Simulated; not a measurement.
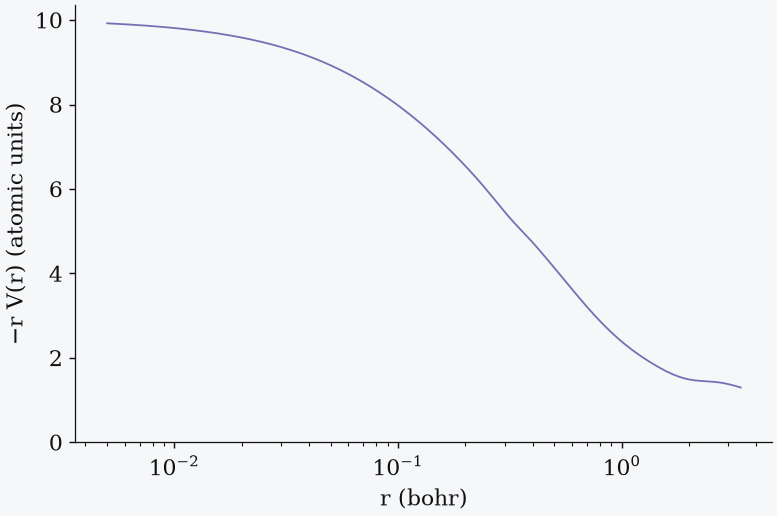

System: Ne⁺ (Z = 10, 9 electrons), configuration [He] 2s2 2p5 (high spin). All numbers are computed, not measured: scalar-relativistic Kohn-Sham, revPBE, spin-polarised, spherical densities, point nucleus (the in-house radial solver).

The plot shows the screened charge −r V(r) of the Kohn-Sham potential of spin up.

Question: What does the plot show?

Answer: Close to the nucleus it reaches 9.92, near the nuclear charge 10. It falls through 5.5, midway between the nuclear and the ionic charge, at r = 0.30 bohr, and stands at 1.30 at the end of the plot (r = 3.4 bohr); the net charge is +1. The exact potential would level off one unit above the net charge.

Time and hardware: the run behind this took 0.08 s of wall time on one thread of Arm Neoverse V2. The host was shared with other jobs.
